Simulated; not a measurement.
## Magnetic state of MnS from several starts

Aim: find out whether MnS carries moments, and which collinear order costs least.

Method: PBEsol with U = 4 eV on Mn d; plane-wave spin-polarised DFT, collinear, default PAW files, self-consistent single point.

In doubt: warnings of the run leave room for a lower electronic state (step 2), so energies may not be the lowest and differences between runs may mislead.

## Step 1: The starting structure

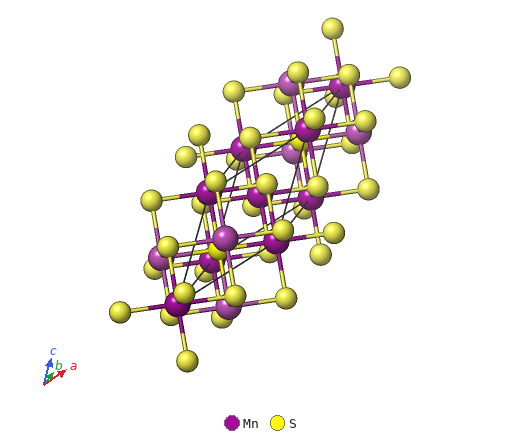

The cell as given, slightly off an axis (manganese purple, sulfur yellow). Some periodic images of atoms are drawn too.

## Step 2: Start 1: ferro ++

The first start has every moment pointing the same way.

The input, input.yaml:

```yaml
crystal:
  lattice:
    - [1.8299960137, 1.0565486912, 5.9418405555]
    - [-1.8299960137, 1.0565486912, 5.9418405555]
    - [0.0, -2.1130973823, 5.9418405555]
  atoms:
    - { symbol: Mn, position: [0.0, 0.0, 0.0], spin: 4.5 }
    - { symbol: Mn, position: [0.5, 0.5, 0.5], spin: 4.5 }
    - { symbol: S, position: [0.74999955, 0.74999955, 0.74999955] }
    - { symbol: S, position: [0.25000045, 0.25000045, 0.25000045] }
magnetization:
  spin_polarized: true
kpoints:
  mp_grid: { grid: [8, 8, 8] }
hamiltonian:
  xc: pbesol
  hubbard:
    sites: [{ species: Mn, l: d, u_eff: 4.0 }]
    projectors: ortho-atomic
scf:
  occupations: { method: fermi_dirac, width: 0.05 }
checkpoint:
  write: ground.run
  compress: false
  write_wavefunctions: false
  write_every: 100000
```

Started as:

```bash
dft run input.yaml --threads 4 --pin off --max-ram 8192MiB --backend cpu --events-out ev --progress --plain --runs-dir out
```

Numbers of over 12 decimals in the logs are rounded to 6 here.

The program printed:

```text
Warning: the atoms were moved onto the symmetric positions of the space group found under crystal.symmetry.tolerance 1.0e-5 (fractional; no operation is sought that the atoms, as they stand in a round, miss by more than twice it, and no atom is moved by as much as it), and the run uses the moved positions. Before a round's move an operation carried an atom to 1.60e-5 Å from where it should land, the largest such dist [...]
basis.fft_grid_basis auto: the FFT boxes are laid along the combinations [[1, 0, -1], [0, 1, -1], [0, 0, 1]] of the cell's own vectors, 3.660, 3.660 and 6.306 Å long. The dense box has 25×25×45 points. Along the cell's own vectors, as sized, it would have 45×45×45, 3.24 times as many. Of the 24 symmetry operations that the crystal satisfies within crystal.symmetry.tolerance (time reversal apart; of a slab, those that [...]
Engine: dft, aarch64-unknown-linux-gnu
Pseudopotentials: kind: paw
Pseudopotential: Mn, paw, valence charge 15, recommended cutoff 420 eV (normal), Mn.paw
Pseudopotential: S, paw, valence charge 6, recommended cutoff 420 eV (normal), S.paw
Functional definition: PBEsol
  exchange = pbesol_x
  correlation = pbesol_c
Crystal: 4 atoms, lattice volume = 68.931 Å³
Basis set: ecut = 420 eV, 1309 PW (Γ), FFT grids on a1−a3, a2−a3, a3
Bands: 31, of which v1, the nominal top of the filled ones, is band 21 counted from 1 (20 counted from 0)
Symmetry: 24 space group operations
Space group: R-3m (ITA 166), of the structure as read, at distance tolerance 4.1e-5 Å
Magnetic group: BNS 166.97 (UNI 1327), of the structure as read, at distance tolerance 4.1e-5 Å
k-points: 65 of 512
Non-local potential: Mn, projectors of the file, l = 0: 3, l = 1: 2, l = 2: 3, l = 3: 1
Non-local potential: S, projectors of the file, l = 0: 2, l = 1: 2, l = 2: 2
PAW form: soft (Blöchl's): semilocal exchange-correlation on the pseudo side does not see the compensation charge
PAW frozen core: Mn, regenerated for the run's functional, and the local potential with it (the file was generated under x = pbe(κ = 0.804, μ = 0.219515), c = pbe(β = 0.066725))
PAW frozen core: S, regenerated for the run's functional, and the local potential with it (the file was generated under x = pbe(κ = 0.804, μ = 0.219515), c = pbe(β = 0.066725))
PAW one-centre angular grid: Mn, 590 points (default); XC on 64 Gauss nodes
PAW one-centre angular grid: S, 110 points (default); XC on 64 Gauss nodes
Initial density: superposition of atomic densities (chi_scale 0.1, normalization cell, long waves kept (reshape's long-wave potential 0.00 eV rms))
Starting moments: Σ|m| = 9 μB on 2 of 4 sites
Initial wavefunctions: pseudopotential atomic-orbital guess
Functional: x = pbesol(κ = 0.804, μ = 0.123457), c = pbesol(β = 0.046)
SCF iter   1: F=—  HF=-9507.094025 eV  |F-HF|=—  |Δ(HF+E_count)|=         —  Δρ=5.94e-2 (↑5.94e-2 ↓2.73e-2)  dr2=3.27e0  dr2_m=4.04e-1  M=9.930 μB ∫|m|=9.930 μB  β_m=1.00  ethr=3.10e-3  ⟨swp⟩=5.1  Hψ=15036  notcnv=0
preconditioner: auto → Kerker (q_TF=auto, 2.512 Å⁻¹)  [metal: Δε(μ)=0.007 eV  Ē_g=9.520 eV  σ=0.050 eV  W_gap=0.04  n_scr=22 (ndim 8)  ℏωp=22.8 eV  f_vac=0.000  D(μ)=0.72/eV (n_scr^D=2)]
spin=Collinear: Kerker preconditioning applied to the charge; magnetization (m = ρ↑ − ρ↓) channel mixes plain (no charge-response kernel on spin).
SCF iter   2: F=—  HF=-9506.923018 eV  |F-HF|=—  |Δ(HF+E_count)|=   1.71e-1  Δρ=2.33e-2 (↑2.33e-2 ↓1.29e-2)  dr2=7.31e-1  dr2_m=3.12e-2  M=9.998 μB ∫|m|=9.998 μB  β_m=1.00  ethr=3.10e-3  ⟨swp⟩=2.7  Hψ=7562  notcnv=0  defer=295
preconditioner: auto → Resta (q_TF=auto, 2.512 Å⁻¹)  ε∞=6.5  [insulator: Δε(μ)=0.298 eV  Ē_g=9.763 eV  σ=0.050 eV  W_gap=0.87  n_scr=22 (ndim 8)  ℏωp=22.8 eV  f_vac=0.000  D(μ)=0.03/eV (n_scr^D=0)  ε∞_Penn≈6.5]
spin=Collinear: Resta preconditioning applied to the charge; magnetization (m = ρ↑ − ρ↓) channel mixes plain (no charge-response kernel on spin).
SCF iter   3: F=—  HF=-9506.978758 eV  |F-HF|=—  |Δ(HF+E_count)|=   5.57e-2  Δρ=7.38e-3 (↑7.38e-3 ↓5.90e-3)  dr2=8.55e-2  dr2_m=4.14e-3  M=10.000 μB ∫|m|=10.000 μB  β_m=1.00  ethr=1.74e-3  ⟨swp⟩=2.9  Hψ=6796  notcnv=0  defer=295
SCF iter   4: F=—  HF=-9507.094377 eV  |F-HF|=—  |Δ(HF+E_count)|=   1.16e-1  Δρ=4.58e-3 (↑4.58e-3 ↓2.53e-3)  dr2=1.82e-2  dr2_m=1.51e-3  M=10.000 μB ∫|m|=10.000 μB  β_m=1.00  ethr=2.04e-4  ⟨swp⟩=2.6  Hψ=7822  notcnv=0  defer=290
SCF iter   5: F=—  HF=-9507.158424 eV  |F-HF|=—  |Δ(HF+E_count)|=   6.40e-2  Δρ=1.39e-3 (↑9.52e-4 ↓1.39e-3)  dr2=1.86e-3  dr2_m=2.33e-4  M=10.000 μB ∫|m|=10.000 μB  β_m=0.30  ethr=4.33e-5  ⟨swp⟩=2.0  Hψ=6710  notcnv=0  defer=290
Mixer restart at iter 5: flushing history
spin-set hold released at iteration 5 (site moments contracting): the magnetisation degrees of freedom join the quasi-Newton model from the next iteration; the mixer history was flushed
SCF iter   6: F=—  HF=-9507.180993 eV  |F-HF|=—  |Δ(HF+E_count)|=   2.26e-2  Δρ=1.08e-3 (↑7.68e-4 ↓1.08e-3)  dr2=1.38e-3  dr2_m=8.58e-5  M=10.000 μB ∫|m|=10.000 μB  β_m=0.65  ethr=4.43e-6  ⟨swp⟩=2.0  Hψ=5866  notcnv=0  defer=290
SCF iter   7: F=—  HF=-9507.203209 eV  |F-HF|=—  |Δ(HF+E_count)|=   2.22e-2  Δρ=4.58e-4 (↑4.58e-4 ↓2.35e-4)  dr2=1.82e-4  dr2_m=1.72e-5  M=10.000 μB ∫|m|=10.000 μB  β_m=0.57  ethr=3.29e-6  ⟨swp⟩=2.0  Hψ=6383  notcnv=0  defer=290
SCF iter   8: F=—  HF=-9507.203186 eV  |F-HF|=—  |Δ(HF+E_count)|=   2.24e-5  Δρ=1.10e-4 (↑8.57e-5 ↓1.10e-4)  dr2=1.92e-5  dr2_m=1.10e-6  M=10.000 μB ∫|m|=10.000 μB  β_m=0.78  ethr=4.33e-7  ⟨swp⟩=2.0  Hψ=5781  notcnv=0  defer=290
SCF iter   9: F=—  HF=-9507.203205 eV  |F-HF|=—  |Δ(HF+E_count)|=   1.92e-5  Δρ=4.84e-5 (↑4.84e-5 ↓4.69e-5)  dr2=5.98e-6  dr2_m=8.82e-8  M=10.000 μB ∫|m|=10.000 μB  β_m=0.89  ethr=4.58e-8  ⟨swp⟩=2.0  Hψ=6443  notcnv=0  defer=290
SCF iter  10: F=—  HF=-9507.203207 eV  |F-HF|=—  |Δ(HF+E_count)|=   1.38e-6  Δρ=1.96e-5 (↑1.96e-5 ↓9.92e-6)  dr2=3.00e-7  dr2_m=3.01e-8  M=10.000 μB ∫|m|=10.000 μB  β_m=0.95  ethr=1.42e-8  ⟨swp⟩=2.1  Hψ=5258  notcnv=0  defer=290
SCF iter  11: F=-9507.203207 eV  HF=-9507.203207 eV  |F-HF|=7.59e-9  |Δ(HF+E_count)|=   8.39e-8  Δρ=2.55e-6 (↑2.55e-6 ↓2.48e-6)  dr2=1.51e-8  dr2_m=6.59e-11  M=10.000 μB ∫|m|=10.000 μB  ethr=2.38e-10  ⟨swp⟩=2.5  Hψ=8118  notcnv=0
SCF 1 converged in 11 iterations: F = -9507.203207 eV  dr2 = 1.51e-8
  greatest PAW one-centre occupation: 1.003 electrons in one spin orbital (limit 2), on the Mn atom at site 1 (counted from 0), in its partial waves of l = 1
WARN: an SCF from antiferromagnetic starting moments (-4.57, 4.57, 0.00, 0.00 Bohr magnetons, atom by atom) was not made, by what the run has read of turns of its moments that order reads lower: the deck asks for what bars it, or types moments that do (magnetization.spin_polarized, in the input reference, names some of the keys), or the run goes by scf.lower_state_search: light, the default, which as a rule tries one only behind a close that has lost an order of both signs, or on which an open d or half-filled 4f shell of a PAW file has lost a moment that was set nearer to Hund's than to what is left; [rest of the remark cut]
SCF converged after 11 iterations
Magnetization: 9.9999 μB (26.0000 up, 16.0000 down)
Absolute magnetization: 9.9999 μB (∫|ρ↑−ρ↓|, with the PAW one-centre terms)
Spin contamination: 0.0215 ħ² per cell (⟨S²⟩ above its minimum at these occupations)
Per-site moments (μB) at R_I (Å): [(4.471543, 1.065478), (4.471543, 1.065478), (0.121235, 1.065478), (0.121235, 1.065478)]
Free energy (F): -9507.203207 eV
Harris-Foulkes:  -9507.203207 eV  (|F-HF|=7.59e-9)
Internal energy: -9507.203178 eV  (E = F + TS)
E sigma→0 (E₀):  -9507.203193 eV
Entropy (-TS):   -0.000028 eV (-0.007 meV/atom)
Fermi energy:    10.912740 eV
--- Per-component energies (eV) ---
  E_band       = -606.676698
  E_kinetic    = 811.326416
  E_local      = -4854.316249  (includes V_loc(G=0)·N_el)
  E_nonlocal   = 566.410131
  E_hartree    = 1985.787699
  E_xc         = -413.037235
  E_vxc        = -458.314194  (∫ρ·V_xc dr)
  E_hubbard    = 1.229146  (on-site DFT+U / exact-exchange correction)
  E_vhub       = -18.683395  (the Hubbard potential's part of the band-sum identity)
  E_paw        = -3722.723756  (= ΣΔE_a)
  E_vpaw       = -624.675219  (= ΣTr[D̂ρ^β])
  E_aug_tail   = -0.000015  (compensation charges beyond the density's cutoff)
  E_ewald      = -3882.342514
  E_core_change = 0.463199  (= ΣΔE_core)
  E_smearing   = -0.000028  (= −TS)
  E_closure    = -0.000000  (closes the sum)
  Σ components = -9507.203207   (vs F -9507.203207, Δ=0.00e0)
Occupation matrices written to <dir>
```

The job ended after 4.6 s (4 threads of Arm Neoverse V1, shared host; peak memory 0.55 GiB; 17 s of CPU time).

Site moment by atom:

```
atom  site moment (μB)
 Mn1              4.47
 Mn2              4.47
  S3              0.12
  S4              0.12
```

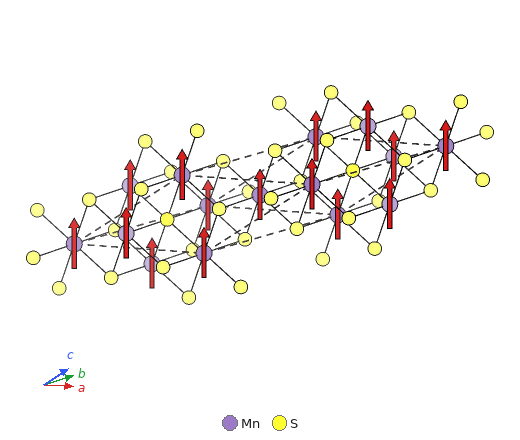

Site moment as arrows, the longest 4.47 μB. Up and down stand for the sign. Arrows give size and sign along the axis of quantisation, drawn up and down the page. Some periodic images of atoms are drawn too.

The run ends ferromagnetic, with moments up to 4.47 μB.

## Step 3: Run 2 (antiferro q=(0,1/2,1/2) +−+−)

Wavevectors q are in fractions of the reciprocal vectors of the first cell as typed.

Now an order with opposed moments, at the same cutoff and smearing.

To compare like with like, the orbital state of the lowest run so far is carried over.

The cell is doubled to 8 atoms to hold this order.

The input, input.yaml:

```yaml
crystal:
  lattice:
    - [1.8299960137, 1.0565486912, 5.9418405555]
    - [-3.6599920274, 2.1130973824, 11.883681111]
    - [-1.8299960137, -1.0565486911, 11.883681111]
  atoms:
    - { symbol: Mn, position: [0.0, 0.0, 0.0], spin: 4.5 }
    - { symbol: Mn, position: [0.0, 0.5, 0.0], spin: -4.5 }
    - { symbol: Mn, position: [0.5, 0.0, 0.5], spin: 4.5 }
    - { symbol: Mn, position: [0.5, 0.5, 0.5], spin: -4.5 }
    - { symbol: S, position: [0.74999955, 0.0, 0.74999955] }
    - { symbol: S, position: [0.74999955, 0.5, 0.74999955] }
    - { symbol: S, position: [0.25000045, 0.0, 0.25000045] }
    - { symbol: S, position: [0.25000045, 0.5, 0.25000045] }
magnetization:
  spin_polarized: true
kpoints:
  mp_grid: { grid: [8, 4, 8] }
hamiltonian:
  xc: pbesol
  hubbard:
    occupation_matrices:
      a0_more:
        matrix:
          - [0.9974, 0.0, 0.0, 0.0, 0.0]
          - [0.0, 0.9933, 0.0, 0.0, 0.003]
          - [0.0, 0.0, 0.9933, 0.003, 0.0]
          - [0.0, 0.0, 0.003, 0.9953, 0.0]
          - [0.0, 0.003, 0.0, 0.0, 0.9953]
      a0_less:
        matrix:
          - [0.0271, 0.0, 0.0, 0.0, 0.0]
          - [0.0, 0.0853, 0.0, 0.0, -0.0414]
          - [0.0, 0.0, 0.0853, -0.0414, 0.0]
          - [0.0, 0.0, -0.0414, 0.0565, 0.0]
          - [0.0, -0.0414, 0.0, 0.0, 0.0565]
      a1_more:
        matrix:
          - [0.9974, 0.0, 0.0, 0.0, 0.0]
          - [0.0, 0.9933, 0.0, 0.0, 0.003]
          - [0.0, 0.0, 0.9933, 0.003, 0.0]
          - [0.0, 0.0, 0.003, 0.9953, 0.0]
          - [0.0, 0.003, 0.0, 0.0, 0.9953]
      a1_less:
        matrix:
          - [0.0271, 0.0, 0.0, 0.0, 0.0]
          - [0.0, 0.0853, 0.0, 0.0, -0.0414]
          - [0.0, 0.0, 0.0853, -0.0414, 0.0]
          - [0.0, 0.0, -0.0414, 0.0565, 0.0]
          - [0.0, -0.0414, 0.0, 0.0, 0.0565]
    sites:
      - { site: 0, l: d, u_eff: 4.0, starting_ns: [{ spin: up, occupation_matrix: a0_more }, { spin: down, occupation_matrix: a0_less }] }
      - { site: 1, l: d, u_eff: 4.0, starting_ns: [{ spin: up, occupation_matrix: a0_less }, { spin: down, occupation_matrix: a0_more }] }
      - { site: 2, l: d, u_eff: 4.0, starting_ns: [{ spin: up, occupation_matrix: a1_more }, { spin: down, occupation_matrix: a1_less }] }
      - { site: 3, l: d, u_eff: 4.0, starting_ns: [{ spin: up, occupation_matrix: a1_less }, { spin: down, occupation_matrix: a1_more }] }
    projectors: ortho-atomic
scf:
  occupations: { method: fermi_dirac, width: 0.05 }
  lower_state_search: "off"
checkpoint:
  write: ground.run
  compress: false
  write_wavefunctions: false
  write_every: 100000
output:
  write_density: true
  write_potential: true
  elf: true
  volumetric_format: npy
```

The program printed:

```text
[...]
Crystal: 8 atoms, lattice volume = 137.861 Å³
Basis set: ecut = 420 eV, 2665 PW (Γ), FFT grids on a1, −2a1+a2, −a2+a3
Bands: 62, of which v1, the nominal top of the filled ones, is band 42 counted from 1 (41 counted from 0)
Symmetry: 8 space group operations
[...]
k-points: 86 of 256
[...]
Starting moments: Σ|m| = 18 μB on 4 of 8 sites
Starting magnetic order: antiferromagnet; a translation exchanges its spin sublattices: spin-degenerate at every k-point
[...]
SCF iter   1: F=—  HF=-19014.598962 eV  |F-HF|=—  |Δ(HF+E_count)|=         —  Δρ=4.64e-2 (↑4.64e-2 ↓4.64e-2)  dr2=7.21e0  dr2_m=6.78e-1  M=0.000 μB ∫|m|=18.845 μB  β_m=1.00  ethr=3.10e-3  ⟨swp⟩=4.7  Hψ=17913  notcnv=0  defer=82
[...]
SCF iter  12: F=-19014.491917 eV  HF=-19014.491917 eV  |F-HF|=8.49e-9  |Δ(HF+E_count)|=   2.16e-7  Δρ=2.12e-6 (↑2.12e-6 ↓2.12e-6)  dr2=2.00e-8  dr2_m=7.56e-10  M=0.000 μB ∫|m|=19.341 μB  ethr=1.19e-10  ⟨swp⟩=9.4  Hψ=23192  notcnv=0
SCF 1 converged in 12 iterations: F = -19014.491917 eV  dr2 = 2.00e-8
[...]
SCF converged after 12 iterations
Magnetization: 0.0000 μB (42.0000 up, 42.0000 down)
Absolute magnetization: 19.3414 μB (∫|ρ↑−ρ↓|, with the PAW one-centre terms)
[...]
Per-site moments (μB) at R_I (Å): [(4.445219, 1.065478), (-4.445219, 1.065478), (4.445219, 1.065478), (-4.445219, 1.065478), (-0.038817, 1.065478), (0.038817, 1.065478), (-0.038817, 1.065478), (0.038817, 1.065478)]
Free energy (F): -19014.491917 eV
[...]
Internal energy: -19014.491904 eV  (E = F + TS)
E sigma→0 (E₀):  -19014.491910 eV
Entropy (-TS):   -0.000013 eV (-0.002 meV/atom)
Fermi energy:    10.932122 eV
[...]
--- Specified on-site occupations, and those of the state reported ---
  electrons in the specified blocks: 21.1412 specified, 21.1706 found
  site 1 (l=d) ↑: largest change of an orbital's occupation 0.0039; electrons 0.3107 specified, 0.3220 found; spectral distance 0.0059
[...]
site 0 (l=d) ↓: largest change of an orbital's occupation 0.0039; electrons 0.3107 specified, 0.3220 found; spectral distance 0.0059
[...]
--- Band table (eV; the first three rows and the last of 172) ---
  k-point 0 ↑: bands = [... 38 lower, 9.0470, 9.0987, 10.3194, 10.5369, 11.6837, 11.7619, 12.4929, 13.0168, ... 16 higher]
  k-point 1 ↑: bands = [... 38 lower, 8.9192, 9.0566, 9.3318, 10.2490, 12.1583, 12.4599, 12.7391, 13.0821, ... 16 higher]
  k-point 2 ↑: bands = [... 38 lower, 7.8076, 8.6877, 9.0228, 9.6842, 12.7966, 13.0111, 13.0162, 13.1074, ... 16 higher]
  k-point 85 ↓: bands = [... 38 lower, 8.0703, 8.5129, 8.5516, 10.4062, 11.7609, 12.4882, 12.8826, 13.1320, ... 16 higher]
Occupation matrices written to <dir>
```

Elapsed: 17 s, on 4 threads; peak memory 1.3 GiB.

Site moment by atom:

```
atom  site moment (μB)
 Mn1              4.45
 Mn2             -4.45
 Mn3              4.45
 Mn4             -4.45
  S5             -0.04
  S6              0.04
  S7             -0.04
  S8              0.04
```

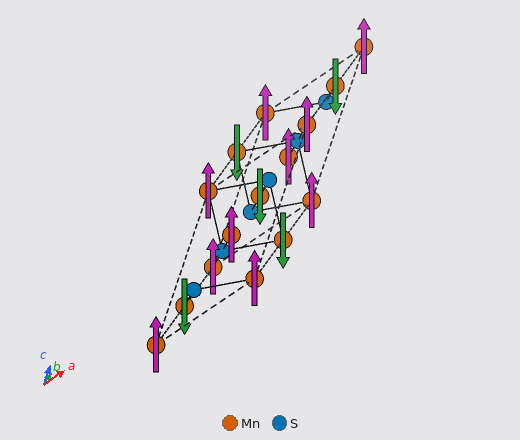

Site moment as arrows, the longest 4.45 μB. Up and down stand for the sign. Arrows give size and sign along the axis of quantisation, drawn up and down the page. The two directions have two colours. Bonds to atoms that aren't drawn are left out. Some periodic images of atoms are drawn too.

The run ends antiferromagnetic, with moments up to 4.45 μB, 10.7 meV an atom below the first run in free energy.

## Step 4: Order 3, typed as antiferro +−

The density is converged from the given moments; the state reached depends on that start.

To compare like with like, the orbital state of the lowest run so far is carried over.

The input, input.yaml:

```yaml
crystal:
  lattice:
    - [1.8299960137, 1.0565486912, 5.9418405555]
    - [-1.8299960137, 1.0565486912, 5.9418405555]
    - [0.0, -2.1130973823, 5.9418405555]
  atoms:
    - { symbol: Mn, position: [0.0, 0.0, 0.0], spin: 4.5 }
    - { symbol: Mn, position: [0.5, 0.5, 0.5], spin: -4.5 }
    - { symbol: S, position: [0.74999955, 0.74999955, 0.74999955] }
    - { symbol: S, position: [0.25000045, 0.25000045, 0.25000045] }
magnetization:
  spin_polarized: true
kpoints:
  mp_grid: { grid: [8, 8, 8] }
hamiltonian:
  xc: pbesol
  hubbard:
    occupation_matrices:
      a0_more:
        matrix:
          - [0.9965, 0.0003, 0.0002, 0.0002, 0.0004]
          - [0.0003, 0.9926, 0.0001, 0.0002, 0.0029]
          - [0.0002, 0.0001, 0.9925, 0.0027, 0.0002]
          - [0.0002, 0.0002, 0.0027, 0.9944, 0.0002]
          - [0.0004, 0.0029, 0.0002, 0.0002, 0.9946]
      a0_less:
        matrix:
          - [0.0293, -0.0005, -0.0003, -0.0004, -0.0007]
          - [-0.0005, 0.0868, -0.0012, 0.0004, -0.0411]
          - [-0.0003, -0.0012, 0.0882, -0.0416, 0.0004]
          - [-0.0004, 0.0004, -0.0416, 0.0593, -0.0009]
          - [-0.0007, -0.0411, 0.0004, -0.0009, 0.0583]
      a1_more:
        matrix:
          - [0.9965, 0.0003, 0.0002, 0.0002, 0.0004]
          - [0.0003, 0.9926, 0.0001, 0.0002, 0.0029]
          - [0.0002, 0.0001, 0.9925, 0.0027, 0.0002]
          - [0.0002, 0.0002, 0.0027, 0.9944, 0.0002]
          - [0.0004, 0.0029, 0.0002, 0.0002, 0.9946]
      a1_less:
        matrix:
          - [0.0293, -0.0005, -0.0003, -0.0004, -0.0007]
          - [-0.0005, 0.0868, -0.0012, 0.0004, -0.0411]
          - [-0.0003, -0.0012, 0.0882, -0.0416, 0.0004]
          - [-0.0004, 0.0004, -0.0416, 0.0593, -0.0009]
          - [-0.0007, -0.0411, 0.0004, -0.0009, 0.0583]
    sites:
      - { site: 0, l: d, u_eff: 4.0, starting_ns: [{ spin: up, occupation_matrix: a0_more }, { spin: down, occupation_matrix: a0_less }] }
      - { site: 1, l: d, u_eff: 4.0, starting_ns: [{ spin: up, occupation_matrix: a1_less }, { spin: down, occupation_matrix: a1_more }] }
    projectors: ortho-atomic
scf:
  occupations: { method: fermi_dirac, width: 0.05 }
  lower_state_search: "off"
checkpoint:
  write: ground.run
  compress: false
  write_wavefunctions: false
  write_every: 100000
```

The program printed:

```text
[...]
Free energy (F): -9507.332599 eV
[...]
Internal energy: -9507.332599 eV  (E = F + TS)
E sigma→0 (E₀):  -9507.332599 eV
Fermi energy:    10.920102 eV
[...]
--- Specified on-site occupations, and those of the state reported ---
  electrons in the specified blocks: 10.5850 specified, 10.6499 found
[...]
Occupation matrices written to <dir>
[key lines of the parts left out:]
SCF converged after 11 iterations
Magnetization: -0.0000 μB (21.0000 up, 21.0000 down)
```

Wall time 14 s (4 threads); peak memory 1.1 GiB; 55 s of CPU time.

Site moment by atom:

```
atom  site moment (μB)
 Mn1              4.38
 Mn2             -4.38
  S3              0.00
  S4              0.00
```

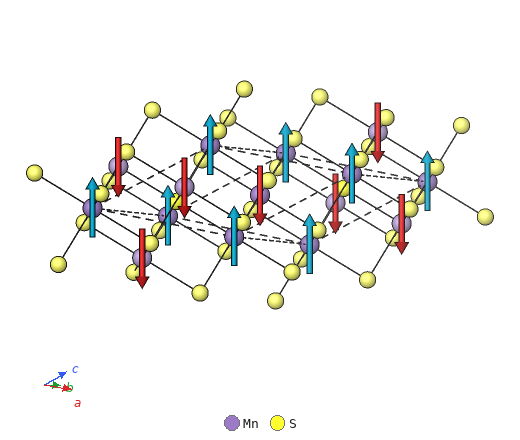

Site moment as arrows, the longest 4.38 μB. Up and down stand for the sign. Arrows give size and sign along the axis of quantisation, drawn up and down the page. The two directions have two colours. Some periodic images of atoms are drawn too.

The run ends antiferromagnetic, with moments up to 4.38 μB, 32.3 meV an atom below the first run in free energy.

(Continued in part 2 of 2.)

[Logs and program files are shortened in this print: banners, set-up blocks, solver, clock and traceback lines can be left out without a mark of their own.]

[Logs are printed without paths, hosts, clocks, repeated set-up lines and the standing remarks that a program may print on its own settings, such as how far it seeks lower states.]

[Hosts, paths, dates, database ids (printed as entryN), source tags and the programs' standing remarks are cut or masked in the printed files.]

[Where a cell is said to come from a database of computed structures, the database is the Materials Project.]
